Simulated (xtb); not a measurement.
# C2H3N (isocyanomethane): GFN2-xTB

Aim: a structure relaxation of C2H3N (isocyanomethane). 

The calculation is run with xtb 6.7.1 later snapshot.

**What was measured.**

NIST CCCBDB quotes, for the gas: dipole moment 3.85 D.

The runs below are set against these values where they give the same quantity.

## Step 1: The system as given

The species is C2H3N (6 atoms), meant as a singlet with charge 0. SMILES: `[C-]#[N+]C`. The coordinates come from a GFN2-xTB relaxation. The run starts from this shape.

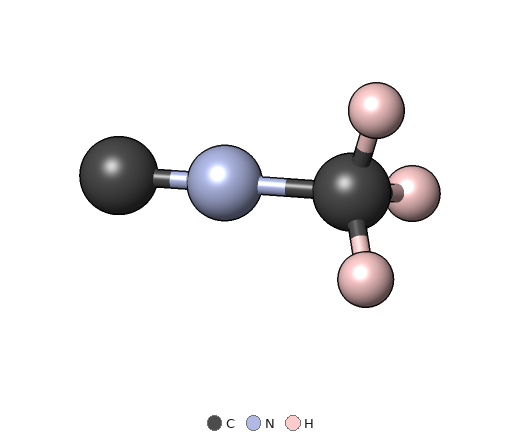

Viewed from a chosen angle; carbon dark grey, nitrogen light blue, hydrogen pink.

## Step 2: A structure relaxation at GFN2-xTB

Input file start.xyz:

```xyz
6

C      0.79514    -1.71037     0.87781
N      0.34910    -0.75647     0.38771
C     -0.18229     0.39249    -0.20138
H     -1.13034     0.14815    -0.68383
H      0.51724     0.77573    -0.94631
H     -0.34886     1.15047     0.56600
```

Started as:

```console
$ xtb start.xyz -u 0 -o vtight > start.out
```

What it wrote:

```text
* xtb version 6.7.1
[...]
          :  # basis functions                  15          :
[...]
          :  # electrons                        16          :
[...]
          :  Hamiltonian                  GFN2-xTB          :
[...]
          :  net charge                          0          :
          :  unpaired electrons                  0          :
[...]
   *** convergence criteria satisfied after 11 iterations ***
[...]
   *** GEOMETRY OPTIMIZATION CONVERGED AFTER 6 ITERATIONS ***
[...]
   *** convergence criteria satisfied after 3 iterations ***
[...]
         ::                     SUMMARY                     ::
         :::::::::::::::::::::::::::::::::::::::::::::::::::::
         :: total energy              -8.650827796538 Eh    ::
         :: gradient norm              0.000065425607 Eh/a0 ::
         :: HOMO-LUMO gap              5.885317431343 eV    ::
         ::.................................................::
         :: SCC energy                -8.808728234474 Eh    ::
         :: -> isotropic ES           -0.006952427014 Eh    ::
         :: -> anisotropic ES         -0.000208213353 Eh    ::
         :: -> anisotropic XC          0.015769879580 Eh    ::
         :: -> dispersion             -0.001843953383 Eh    ::
         :: repulsion energy           0.157900437936 Eh    ::
         :: add. restraining           0.000000000000 Eh    ::
         :: total charge               0.000000000000 e     ::
         :::::::::::::::::::::::::::::::::::::::::::::::::::::
[...]
         8        2.0000           -0.4200258             -11.4295 (HOMO)
         9                         -0.2037443              -5.5442 (LUMO)
[...]
     #   Z          covCN         q      C6AA      α(0)
     1   6          0.912    -0.155    40.474    10.648
     2   7          1.820    -0.001    21.973     6.946
     3   6          3.684    -0.038    21.465     6.634
     4   1          0.924     0.065     2.144     2.290
     5   1          0.924     0.065     2.144     2.290
     6   1          0.924     0.065     2.144     2.290
[...]
     #   Z sym  total        # sym  WBO       # sym  WBO       # sym  WBO
 ---------------------------------------------------------------------------
     1   6      2.816 --     2      2.649
     2   7      3.674 --     1      2.649     3      1.026
     3   6      3.980 --     2      1.026     4      0.962     6      0.962
                             5      0.962
     4   1      0.996 --     3      0.962
     5   1      0.996 --     3      0.962
     6   1      0.996 --     3      0.962
 ---------------------------------------------------------------------------
[...]
molecular dipole:
                 x           y           z       tot (Debye)
 q only:       -0.338       0.729      -0.374
   full:       -0.510       1.098      -0.564       3.395
molecular quadrupole (traceless):
[...]
          | TOTAL ENERGY               -8.650827796538 Eh   |
          | GRADIENT NORM               0.000065425607 Eh/α |
          | HOMO-LUMO GAP               5.885317431343 eV   |
           -------------------------------------------------
[...]
```

Standard error:

```text
normal termination of xtb
```

It took 0.038 s on 1 thread of Arm Neoverse N1, shared host.

The path in brief:

| step | energy from the first frame kept (eV) |
| --- | --- |
| 0 | 0.0000 |
| 1 | 0.0000 |
| 2 | 0.0000 |
| 3 | 0.0000 |
| 4 | 0.0000 |
| 5 | 0.0000 |

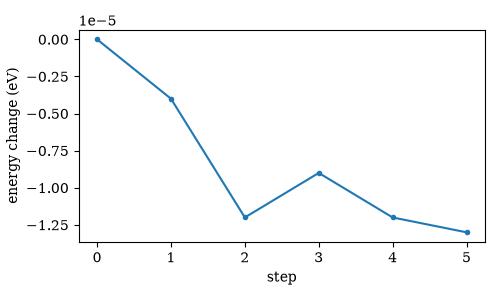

Energy along the run.

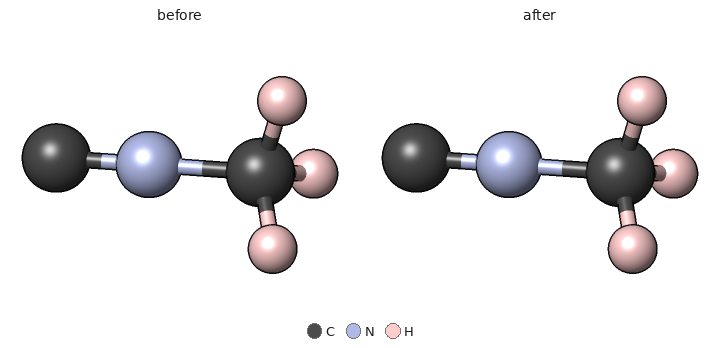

Before and after, at one scale.

After the run. Bond lengths: C1–N2 1.161 Å, N2–C3 1.396 Å, C3–H4 1.091 Å, C3–H5 1.091 Å, C3–H6 1.091 Å. Angles: C1–N2–C3 180.0°, N2–C3–H4 109.4°, N2–C3–H5 109.4°, N2–C3–H6 109.4°, H4–C3–H5 109.5°, H4–C3–H6 109.5°, H5–C3–H6 109.5°.

## Step 3: Results

At GFN2-xTB:

| quantity | value |
| --- | --- |
| total energy at the end | -8.65083 Eh |
| dipole moment | 3.40 D |
| HOMO energy | -11.43 eV |
| LUMO energy | -5.54 eV |
| HOMO–LUMO gap | 5.89 eV |
| dispersion energy | -4.84 kJ/mol |
| mean polarisability (D4 model) | 31.1 bohr³ |

In words: At the final geometry: Bond lengths: C1–N2 1.161 Å, N2–C3 1.396 Å, C3–H4 1.091 Å, C3–H5 1.091 Å, C3–H6 1.091 Å. Angles: C1–N2–C3 180.0°, N2–C3–H4 109.4°, N2–C3–H5 109.4°, N2–C3–H6 109.4°, H4–C3–H5 109.5°, H4–C3–H6 109.5°, H5–C3–H6 109.5°. The optimisation took 6 steps and changed the energy by -0.000 eV. The measured dipole moment is 3.85 D (NIST CCCBDB); the computed value is 0.46 D (12 %) too low.
